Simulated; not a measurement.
HfGe8Si55: single-point calculation (part 1 of 2)

The run: single-point calculation of HfGe8Si55 (defect cell, 64 atoms in the cell). Method and program: DFT PBE, scalar-relativistic, plane waves, PAW, spin-polarised.

The structure derives from a Materials Project entry.

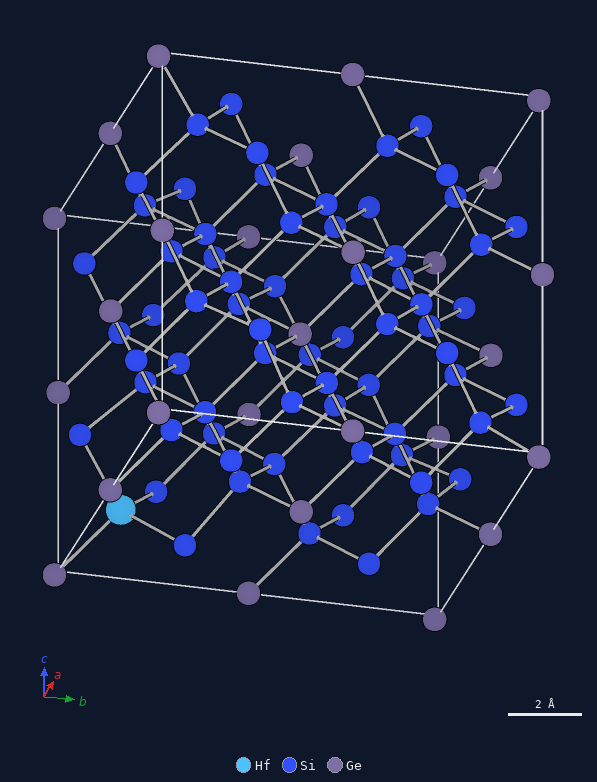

*The structure as given in the input (ball-and-stick view of the cell of the calculation, seen at an oblique angle). An atom can appear more than once, as a periodic image.*

Summary:

| quantity | value |
| --- | --- |
| outcome | converged |
| electrons treated | 358 |
| free energy | −85041.8970 eV |
| Fermi energy | 6.971 eV |
| gap on the k-point mesh | 0.51 eV |
| net moment of the cell | 0.00 μB |
| integrated absolute moment | 0.00 μB |
| largest force (length of the vector) | 0.020 eV/Å |
| hardware | 8 threads of Intel Xeon (Sapphire Rapids), 32 GiB of memory available, shared host |
| wall time | 30 s (CPU time 3.6 min) |
| peak memory | 3 GiB |

Spin–orbit coupling is left out, which matters for Hf.

The input:
```yaml
crystal:
  lattice:
    - [10.93079, 0.0, 0.0]
    - [0.0, 10.93079, 0.0]
    - [0.0, 0.0, 10.93079]
  atoms:
    - { symbol: Hf, position: [0.129125539, 0.1293733776, 0.1290817311] }
    - { symbol: Si, position: [0.1263888927, 0.1263583402, 0.6265080282] }
    - { symbol: Si, position: [0.1263637301, 0.6265346935, 0.126347199] }
    - { symbol: Si, position: [0.1265244596, 0.627236678, 0.6271836581] }
    - { symbol: Si, position: [0.6265530759, 0.1263286467, 0.1263302901] }
    - { symbol: Si, position: [0.6271431367, 0.1265598631, 0.6271746544] }
    - { symbol: Si, position: [0.627326178, 0.6273622405, 0.1264853067] }
    - { symbol: Si, position: [0.6262425987, 0.6261969793, 0.626203016] }
    - { symbol: Si, position: [-0.0143051536, 0.2615089206, 0.2617129001] }
    - { symbol: Si, position: [0.0002590348, 0.2499818616, 0.7492306944] }
    - { symbol: Si, position: [0.0002613314, 0.749293866, 0.2499651576] }
    - { symbol: Si, position: [0.0002674577, 0.7491995202, 0.7493320605] }
    - { symbol: Si, position: [0.5000861027, 0.2493180129, 0.2492673115] }
    - { symbol: Si, position: [0.5017304193, 0.2497572048, 0.7483578543] }
    - { symbol: Si, position: [0.5018039917, 0.7482544471, 0.249867683] }
    - { symbol: Si, position: [0.5004055485, 0.7499221696, 0.7499100024] }
    - { symbol: Si, position: [0.2618381767, 0.2618214404, -0.0140404118] }
    - { symbol: Si, position: [0.2493553447, 0.2492921513, 0.4999888236] }
    - { symbol: Si, position: [0.2500217299, 0.7492112418, 0.0002079189] }
    - { symbol: Si, position: [0.2499481716, 0.748346983, 0.5019098478] }
    - { symbol: Si, position: [0.7493068585, 0.2499309286, 0.0002165947] }
    - { symbol: Si, position: [0.748355438, 0.2499044529, 0.5019302032] }
    - { symbol: Si, position: [0.7495192291, 0.7494480317, 0.0003967669] }
    - { symbol: Si, position: [0.7499758566, 0.7499104886, 0.500376098] }
    - { symbol: Si, position: [0.261422021, -0.0142477029, 0.2614542428] }
    - { symbol: Si, position: [0.2500125462, 0.0002008431, 0.7492127697] }
    - { symbol: Si, position: [0.2493439671, 0.5000451066, 0.2492487382] }
    - { symbol: Si, position: [0.2497710988, 0.501740083, 0.7482338904] }
    - { symbol: Si, position: [0.7493242749, 0.0002223022, 0.2499277355] }
    - { symbol: Si, position: [0.749203286, 0.0002647808, 0.7491954881] }
    - { symbol: Si, position: [0.7482758579, 0.5017937384, 0.2497513906] }
    - { symbol: Si, position: [0.7499763968, 0.5003480915, 0.7498967761] }
    - { symbol: Si, position: [0.3750958264, 0.1269822233, 0.374995066] }
    - { symbol: Si, position: [0.3767481289, 0.125021853, 0.8701217258] }
    - { symbol: Si, position: [0.3729899468, 0.6262345694, 0.3730599892] }
    - { symbol: Si, position: [0.3736885674, 0.6264183678, 0.8732796182] }
    - { symbol: Si, position: [0.8699144387, 0.1250340086, 0.3769565917] }
    - { symbol: Si, position: [0.8715685884, 0.128398327, 0.8714833595] }
    - { symbol: Si, position: [0.8733420106, 0.6264652244, 0.3736120741] }
    - { symbol: Si, position: [0.8735090948, 0.626889785, 0.8735991807] }
    - { symbol: Si, position: [0.3755017862, 0.3754572775, 0.1269558986] }
    - { symbol: Si, position: [0.373045504, 0.3729842069, 0.6262568686] }
    - { symbol: Si, position: [0.3768621489, 0.8699528546, 0.1250728102] }
    - { symbol: Si, position: [0.3739030799, 0.8735070386, 0.6264028709] }
    - { symbol: Si, position: [0.8700503591, 0.3767583243, 0.1250966359] }
    - { symbol: Si, position: [0.8735631472, 0.3738429627, 0.6264053344] }
    - { symbol: Si, position: [0.8719674187, 0.8719151801, 0.1283478359] }
    - { symbol: Si, position: [0.8735559034, 0.8734887291, 0.6269833129] }
    - { symbol: Si, position: [0.1270422154, 0.3751210122, 0.375083512] }
    - { symbol: Si, position: [0.1251295839, 0.3767388474, 0.8700602907] }
    - { symbol: Si, position: [0.125118815, 0.8699167897, 0.3769060481] }
    - { symbol: Si, position: [0.1284747165, 0.87155127, 0.8715535141] }
    - { symbol: Si, position: [0.6263337911, 0.3729707804, 0.373017552] }
    - { symbol: Si, position: [0.6265239294, 0.3736454898, 0.8733293023] }
    - { symbol: Si, position: [0.626539246, 0.8733306073, 0.3736531299] }
    - { symbol: Si, position: [0.6270319534, 0.8734499202, 0.8735364045] }
    - { symbol: Ge, position: [-0.0076235073, -0.0076236235, -0.0081205195] }
    - { symbol: Ge, position: [0.0001067456, 3.45618e-05, 0.5007137815] }
    - { symbol: Ge, position: [0.0001243108, 0.5006248636, 9.92936e-05] }
    - { symbol: Ge, position: [0.0009629834, 0.5017957753, 0.5015214858] }
    - { symbol: Ge, position: [0.5007342011, 4.7655e-06, 6.55361e-05] }
    - { symbol: Ge, position: [0.5017688661, 0.0009436173, 0.5014779863] }
    - { symbol: Ge, position: [0.5019339976, 0.5018878563, 0.0007009203] }
    - { symbol: Ge, position: [0.4997016652, 0.4996193913, 0.4996343935] }
magnetization:
  spin_polarized: true
basis:
  ecutwfc: 420
  fft_grid_basis: typed
kpoints:
  mp_grid: { grid: [1, 1, 1] }
hamiltonian:
  xc: pbe
  pseudopotentials: { kind: paw }
scf:
  occupations: { method: gaussian, width: 0.05 }
  n_extra_bands: 23
output:
  forces: true
  stress: false
  eigenvalues: true
  bader: false
  write_density: false
  volumetric_format: npy
  populations: true
  band_densities:
    - { e_range: [-0.85, -0.24] }
    - { e_range: [0.24, 0.85] }
    - { e_range: [-0.31, -0.22] }
    - { e_range: [0.22, 0.36] }
    - { e_range: [0.58, 1.28] }
    - { e_range: [-1.0, -0.87] }
  dos:
    e_range: [-30, 8]
    de: 0.02
    method: { smearing: { sigma: 0.03, scheme: gaussian } }
    projected: { site_lists: { Ge: [Ge], Hf: [Hf], Si: [Si] } }
checkpoint:
  read: start.run
  write: ck
  compress: false
  write_wavefunctions: false
  write_every: 100000
```

Run as:
```bash
dft run input.yaml --threads 8 --pin off --max-ram 16384MiB --backend cpu --events-out ev --progress --plain --runs-dir out
```

What the program printed:
```
Warning: checkpoint.read: spin seed differs: saved b748d58d0e4d…, current ec00cef56297…; the loaded state replaces the seed-built initial guess (but the starting_ns of a DFT+U solve that opens without the state's occupation matrices), so the run may converge into the producing seed's basin, or, where the symmetry group that follows from this deck's starting moments and starting_ns does not hold the saved magnetisation, lose that magnetisation at its first build. Where atoms have moved since the state was saved, this difference can also decide whether moments are moved with them. A self-consistent run of this deck without the state starts from its starting moments and, under a DFT+U term, its starting_ns
scf.n_extra_bands = 23 over 179 filled bands (N_el = 358.0): the run solves 202 bands
Engine: dft, x86_64-unknown-linux-gnu
Pseudopotentials: kind: paw
Pseudopotential: Hf, paw, valence charge 26, recommended cutoff 420 eV (normal), Hf.paw
Pseudopotential: Si, paw, valence charge 4, recommended cutoff 420 eV (normal), Si.paw
Pseudopotential: Ge, paw, valence charge 14, recommended cutoff 420 eV (normal), Ge.paw
Functional definition: PBE
  parameter kappa = 0.804
  parameter beta = 0.06672455060314922
  exchange = pbe_x(kappa = kappa, mu = beta*pi^2/3)
  correlation = pbe_c(beta = beta)
Crystal: 64 atoms, lattice volume = 1306.035 Å³
Basis set: ecut = 420 eV, 25533 PW (Γ), exchange–correlation on 150×150×150 points (8 copies of the dense FFT grid, shifted against one another)
Bands: 202, of which v1, the nominal top of the filled ones, is band 179 counted from 1 (178 counted from 0)
Symmetry: 1 space group operations
Space group: P1 (ITA 1), of the structure as read, at distance tolerance 1.1e-4 Å
k-points: 1
Non-local potential: Hf, projectors of the file, l = 0: 3, l = 1: 2, l = 2: 2, l = 3: 3
Non-local potential: Si, projectors of the file, l = 0: 2, l = 1: 2, l = 2: 2
Non-local potential: Ge, projectors of the file, l = 0: 2, l = 1: 2, l = 2: 3, l = 3: 1
PAW form: soft (Blöchl's): semilocal exchange-correlation on the pseudo side does not see the compensation charge
PAW one-centre angular grid: Hf, 590 points (default); XC on 64 Gauss nodes
PAW one-centre angular grid: Si, 110 points (default); XC on 64 Gauss nodes
PAW one-centre angular grid: Ge, 590 points (default); XC on 64 Gauss nodes
Initial density: read from a saved state, or passed on in memory by an earlier SCF of this step, an earlier step, the calling program or the single point that the run made first
Stability of the state it starts from, as read at its close in the collinear treatment: not read negative (Ritz values of 1 − χ₀K, real part plus size of imaginary part, from 0.92 to 0.93, by its mixing steps under no symmetry); its run was given moments
Initial wavefunctions: pseudopotential atomic-orbital guess
Functional: x = pbe(κ = 0.804, μ = 0.2195149727645171), c = pbe(β = 0.06672455060314922)
iter 1 solved again at ethr=3.25e-7 eV; its pass at ethr=3.10e-3 eV (dr2=1.16e-3 eV) is discarded
SCF iter   1: F=—  HF=-85041.897730 eV  |F-HF|=—  |Δ(HF+E_count)|=         —  Δρ=4.52e-7 (↑4.52e-7 ↓4.47e-7)  dr2=2.62e-8  dr2_m=1.04e-10  M=0.000 μB ∫|m|=0.000 μB  β_m=0.30  ethr=3.25e-7  ⟨swp⟩=3.0  Hψ=2790  notcnv=0
eigensolver tolerance schedule: the retry pair's looser diagonalisation over-reported the residual by 44370.54 of it (diagonalisation noise at an unbounded share of the residual, at the tolerance the schedule requests for it); recorded, not acted on — ethr = c·dr2/N_el stays at c = 1.0e-1
preconditioner: auto → Resta (q_TF=auto, 2.199 Å⁻¹)  ε∞=7.2  [insulator: Δε(μ)=0.507 eV  Ē_g=6.766 eV  σ=0.050 eV  W_gap=1.00  n_scr=250 (ndim 8)  ℏωp=16.9 eV  f_vac=0.000  D(μ)=0.00/eV (n_scr^D=0)  ε∞_Penn≈7.2]
spin=Collinear: Resta preconditioning applied to the charge; magnetization (m = ρ↑ − ρ↓) channel mixes plain (no charge-response kernel on spin).
SCF iter   2: F=—  HF=-85041.896961 eV  |F-HF|=—  |Δ(HF+E_count)|=   7.68e-4  Δρ=3.08e-7 (↑3.08e-7 ↓2.88e-7)  dr2=9.32e-9  dr2_m=6.96e-11  M=0.000 μB ∫|m|=0.000 μB  β_m=0.40  ethr=7.32e-12  ⟨swp⟩=10.0  Hψ=1806  notcnv=0
SCF iter   3: F=-85041.896961 eV  HF=-85041.896961 eV  |F-HF|=2.53e-9  |Δ(HF+E_count)|=   2.56e-9  Δρ=2.08e-7 (↑2.08e-7 ↓2.07e-7)  dr2=4.04e-9  dr2_m=3.50e-11  M=0.000 μB ∫|m|=0.000 μB  ethr=2.60e-12  ⟨swp⟩=1.5  Hψ=889  notcnv=0
SCF 1 converged in 3 iterations: F = -85041.896961 eV  dr2 = 4.04e-9
  greatest PAW one-centre occupation: 0.998 electrons in one spin orbital (limit 2), on the Hf atom at site 0 (counted from 0), in its partial waves of l = 0
NSCF: frozen V_eff on 1 k-points
SCF converged after 3 iterations
Magnetization: 0.0000 μB (179.0000 up, 179.0000 down)
Absolute magnetization: 0.0000 μB (∫|ρ↑−ρ↓|, with the PAW one-centre terms)
Spin contamination: 0.0000 ħ² per cell (⟨S²⟩ above its minimum at these occupations)
Per-site moments (μB) at R_I (Å): [(-3.4394538033204856e-6, 1.0634166570784664), (4.0506811508632726e-8, 0.9695877884936221), (4.170575026736669e-8, 0.9694615851331941), (2.448350865256248e-7, 0.9627670050826936), (3.970180378192377e-8, 0.9695166128403448), (2.4857804918054844e-7, 0.9627565992076463), (2.428674383151775e-7, 0.9627513051543667), (2.510319623086735e-8, 0.9717422502479183), (8.080659115863935e-7, 0.9597989362719169), (-3.225452084088417e-9, 0.96971138405193), (-1.071674595570237e-8, 0.9697183046105033), (-1.1803999601499067e-8, 0.9642831590201156), (3.700487056336456e-8, 0.9695166128403448), (8.165608393816751e-8, 0.9627565992076463), (7.672313390855358e-8, 0.9627846109222407), (5.0227437625480515e-8, 0.9717422502479183), (8.084018978217858e-7, 0.9599713868844963), (2.9797986811762987e-8, 0.9695877884936221), (-2.735913703639389e-10, 0.969707038962228), (7.917941610848795e-8, 0.9627919019621491), (-3.4115648327627042e-9, 0.9696936731970293), (7.663034211793453e-8, 0.9627690555846097), (-8.566704764695634e-9, 0.9642663383532251), (4.9738733463281644e-8, 0.9717533427912322), (8.007364936338905e-7, 0.9599465141397949), (-7.2888497370772146e-9, 0.9697387068406079), (2.8594647820135025e-8, 0.9694615851331941), (7.164709968286307e-8, 0.9627670050826936), (-7.805958061836496e-9, 0.9697065309091878), (-1.4878103235836236e-8, 0.9643064994471084), (7.549203081965335e-8, 0.9627513051543667), (5.12931805264317e-8, 0.971761469264269), (1.3173352318227856e-8, 0.9645271401970433), (6.950405065609873e-8, 0.9600660247412681), (-2.431362112814229e-9, 0.9727358466407421), (4.550161195724975e-9, 0.9721194576772468), (7.5717870888276e-8, 0.9597989362719169), (1.8738585254130877e-7, 0.9701005555131539), (4.798295422067061e-9, 0.9721359692208575), (-2.178942744549124e-8, 0.9719866562003062), (8.212666522016277e-9, 0.9640351991783336), (-3.663490869406096e-9, 0.97274906215354), (7.192987016469837e-8, 0.9600553791285229), (4.435299702940737e-9, 0.9721203523805898), (7.239303993408528e-8, 0.9598885674003756), (3.84388591634756e-9, 0.9720893334857778), (1.8061891113210432e-7, 0.9700610428032693), (-1.9934812567966328e-8, 0.9720063746200743), (1.1258795610083642e-8, 0.9643219955199511), (7.3555538681537e-8, 0.9599713868844963), (8.164229341814056e-8, 0.9599465141397949), (1.7847528855937405e-7, 0.9700996485127003), (-1.0239599991206239e-8, 0.9727491504173851), (-2.0244404371733795e-9, 0.9721085321072909), (2.2001505427768143e-9, 0.972153636950401), (-2.0383073829069815e-8, 0.971974480758414), (5.798675299541698e-7, 0.9836516526922777), (-6.375182840686611e-8, 0.9850697677531058), (-6.484557764628514e-8, 0.9850608899448386), (-2.5014577205653406e-8, 0.980549987935047), (-5.802364273980467e-8, 0.9850886536219485), (-3.299632745628543e-8, 0.98060923730198), (-2.9151192491120253e-8, 0.9805152158727147), (-5.8879443494790904e-9, 0.9884182875531593)]
Free energy (F): -85041.896961 eV
Harris-Foulkes:  -85041.896961 eV  (|F-HF|=2.53e-9)
Internal energy: -85041.896961 eV  (E = F + TS)
E sigma→0 (E₀):  -85041.896961 eV
Fermi energy:    6.971219 eV
```
